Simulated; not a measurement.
# AlSiH (singlet): inputs that go wrong at a displaced geometry (v1)

3 inputs are run for AlSiH (singlet) as typed; the log has to tell whether the result can be used and what must change.

Method: the settings change from run to run; program: unnamed code, Gaussian basis.

14 further runs of the same task are left out: 7 that didn't finish, 7 set aside as unsound or not needed. Runs told in other sessions of the task aren't counted.

### Step 1. The system

The geometry is a PBE0/def2-TZVP stationary point (not a proven minimum) with its atoms shifted at random (size 0.040 Å).

3 atoms, charge 0, spin multiplicity 1.

Atoms are counted from 1 here; the program's logs count them from 0.

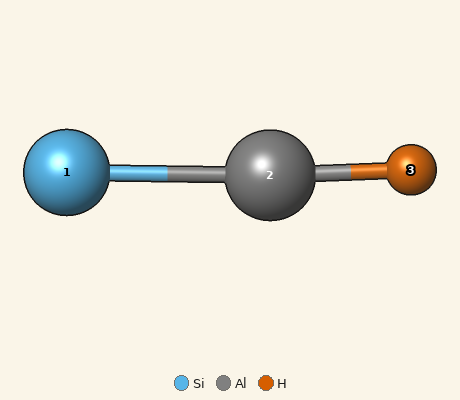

The geometry (silicon blue, aluminium grey, hydrogen orange); atoms are numbered from 1 in the order of the file.

### Step 2. Input 1

The input, in.yaml:

```yaml
crystal:
  periodic: [false, false, false]
  atoms:
    - {symbol: Si, position_ang: [0.033734, -0.025151, -0.192513]}
    - {symbol: Al, position_ang: [-0.016266, -0.025151, -0.242513]}
    - {symbol: H, position_ang: [0.031698, 0.034159, -1.879932]}
basis:
  gaussian: {orbitals: 6-31G}
magnetization: {spin_polarized: false}
hamiltonian: {pseudopotentials: {relativity: none}}
correlation: {method: bccd_t, electrons: valence}
output: {forces: true}
```

Run with:

```console
$ dft run in.yaml --threads 1 --pin off --events-out ev --progress --plain --max-ram 2393MiB
```

What it wrote, shortened:

```text
Functional definition: HF
  name "HF"
  cite "Fock, Z. Phys. 61, 126 (1930) doi:10.1007/BF01340294"
  parent pbe
[...]
323 factors; integrals over basis functions are off by at most 1.1e-4 eV
[...]
a density is far from that of the atoms, so the factors are made again for it
394 factors; integrals over basis functions are off by at most 3.5e-6 eV
[...]
mean field 10468.70499030 eV, 384.7178124504 hartree, gradient 1.2e-6 eV, S^2 0.000000; 3 other end points of the search recorded, 0 dependent functions left out; unrestricted orbitals would lower it
10 core orbitals not correlated, not the lowest: weight in the atoms' cores, before any rotation towards them, 0.363 or more for the frozen orbitals, at most 0.069 for the correlated occupied ones
reference 10468.70499030 eV, 384.7178124504 hartree; 4, 4 occupied and 14, 14 virtual orbitals, 394 factors
second order -0.38895345 eV of doubles, -0.00000000 eV of singles
cycle   1  -0.47467769 eV  change   -8.6e-2 eV  update   2.1e-2
[...]
cycle   8  -0.50961517 eV  change   -4.9e-7 eV  update   3.1e-6
perturbative correction -0.00133776 eV, -0.0000491617 hartree
[...]
Total energy: 10468.19403737 eV, 384.6990352765 hartree
Atom 0 at     0.033734    -0.025151    -0.192513 Å, force 345541.788011    -3.645200 345645.371857 eV/Å
Atom 1 at    -0.016266    -0.025151    -0.242513 Å, force -345538.550197     3.848994 -345647.925164 eV/Å
Atom 2 at     0.031698     0.034159    -1.879932 Å, force    -3.237815    -0.203794     2.553306 eV/Å
Dipole moment:    -0.547382    -0.034249     0.425856 e Å
```

Run time: 1.1 s. Hardware: 1 thread of INTEL XEON PLATINUM 8581C at 2.10GHz, shared host.

Diagnosis: The run converged, which proves nothing about the input. One atom lies on top of another. The shortest distance is 0.07 Å, against 1.64 Å in the geometry of step 1. Its energy belongs to another geometry. Cure: restore its position.

### Step 3. Input 2

The input, in.yaml:

```yaml
crystal:
  periodic: [false, false, false]
  atoms:
    - {symbol: Si, position_ang: [-0.015433, -0.009008, 2.122444]}
    - {symbol: Al, position_ang: [-0.016266, -0.025151, -0.242513]}
    - {symbol: H, position_ang: [0.031698, 0.034159, -1.879932]}
basis:
  gaussian: {orbitals: 6-31G}
correlation: {active_space: {ras: {orbitals: [4, 0, 14], electrons: 5, max_holes: 2, max_particles: 2}, fixed_orbitals: true}}
scf: {lower_state_search: off}
```

The command is unchanged.

What it wrote:

```text
Functional definition: HF
  name "HF"
  cite "Fock, Z. Phys. 61, 126 (1930) doi:10.1007/BF01340294"
  parent pbe
  exchange = exact_x
  correlation = 0
these checks for a lower state are left out or cut short: stability, starts, cluster_reference, orbital_swaps, neighbouring_geometries, increment
310 factors; integrals over basis functions are off by at most 1.4e-4 eV
mean field evaluation 1: about -14455.5763 eV, gradient 6.7e0 eV
mean field evaluation 2: about -14455.5777 eV, gradient 6.7e0 eV
mean field evaluation 4: about -14455.9258 eV, gradient 8.3e-1 eV
mean field evaluation 8: about -14455.9374 eV, gradient 1.8e-3 eV
mean field -14455.93736694 eV, -531.2458996487 hartree, gradient 6.4e-6 eV, S^2 0.000000; 0 other end points of the search recorded, 0 dependent functions left out
reference -14455.93736694 eV, -531.2458996487 hartree; 14, 14 occupied and 14, 14 virtual orbitals, 310 factors
Error: 5 electrons in 18 orbitals form no window around the highest filled level of the reference
```

It took 0.12 s on 1 thread of INTEL XEON PLATINUM 8581C at 2.10GHz, shared host.

Diagnosis: The run stopped with an error. The electron count of the restricted space is wrong. Fix: count the correlated electrons again.

### Step 4. Input 3

The input, in.yaml:

```yaml
crystal:
  periodic: [false, false, false]
  atoms:
    - {symbol: Si, position_ang: [-0.015433, -0.009008, 2.122444]}
    - {symbol: Al, position_ang: [-0.016266, -0.025151, -0.242513]}
    - {symbol: H, position_ang: [0.031698, 0.034159, -1.879932]}
basis:
  gaussian: {orbitals: 6-31G}
magnetization: {spin_polarized: true, initial_magnetization: 1}
hamiltonian: {xc: hf}
scf: {lower_state_search: off}
output: {forces: true, orbitals: {seedname: orbitals}}
```

Same command.

What it wrote:

```text
Error: a molecule whose nuclei and cores have a total charge of 28 cannot have a net charge of 0 together with 1 unpaired electrons
```

It took 0.03 s on 1 thread of INTEL XEON PLATINUM 8581C at 2.10GHz, shared host.

What is wrong: The run was refused. The number of unpaired electrons doesn't fit the electron count. Fix: make charge and initial_magnetization agree.

### Step 5. How the runs ended

```tsv
input	level	ended	cause	time
1	BCCD(T) on RHF/6-31G	converged	one atom lies on top of another	1.1 s
2	CISD/6-31G	stopped by an error	the electron count of the restricted space is wrong	0.12 s
3	HF (UHF)/6-31G	refused	the number of unpaired electrons doesn't fit the electron count	0.03 s
```

1 converged, 1 stopped by an error, 1 refused. The input that converges on a wrong geometry or spin is the dangerous one: no error points at it, so geometry and ⟨S²⟩ have to be checked.

Hardware used for the timed runs behind this: one thread of Intel Xeon Platinum 8581C. The machines were shared with other jobs. The program was a development build.
